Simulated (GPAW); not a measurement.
# X-ray absorption near the Ti K edge of NaTiS₂: what the core hole does

NaTiS₂ (space group P3̄m1, No. 164), with a = 3.557 Å and c = 6.721 Å. The nearest neighbours of the Ti atom in question are six S at 2.50 Å. The Ti K edge was computed with LDA in GPAW, from dipole transitions into the empty bands. Each line is drawn as a Gaussian of 0.94 eV full width that widens to 3.5 eV at 25 eV.

Both curves are for the same site and scaled to the same mean over the first 20 eV, so a change of the whole doesn't show. Each counts energy from its own Fermi level.

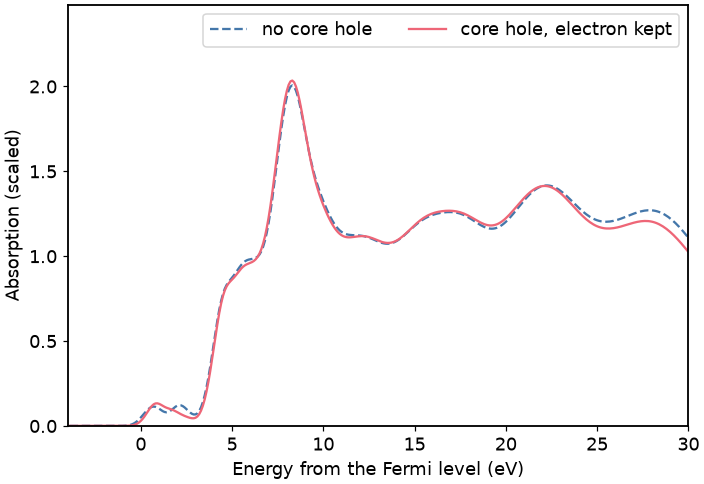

Point by point the curves differ by up to 4 % of the greatest height. A strong maximum stays near 8.3 eV. Quadrupole transitions into the 3d states, which add to the pre-edge, are left out. With holes 6.7 Å apart the shape may not be converged with the size of the cell. The run says nothing on whether this crystal structure is the stable one.

What the underlying runs cost (GPAW, LDA, NaTiS2, cutoff 500 eV), all on 4 MPI ranks of Arm Neoverse V2, shared host:

| run | atoms | k-mesh | spectrum's k-mesh | empty bands | core hole | wall time |
| --- | --- | --- | --- | --- | --- | --- |
| SCF | 4 | 8×8×4 | – | – | – | 22 s |
| core-level spectrum | 4 | 11×11×5 | 8×8×4 | 52 | – | 98 s |
| core-level spectrum | 16 | 4×4×4 | 4×4×4 | 198 | XCH | 12 min |
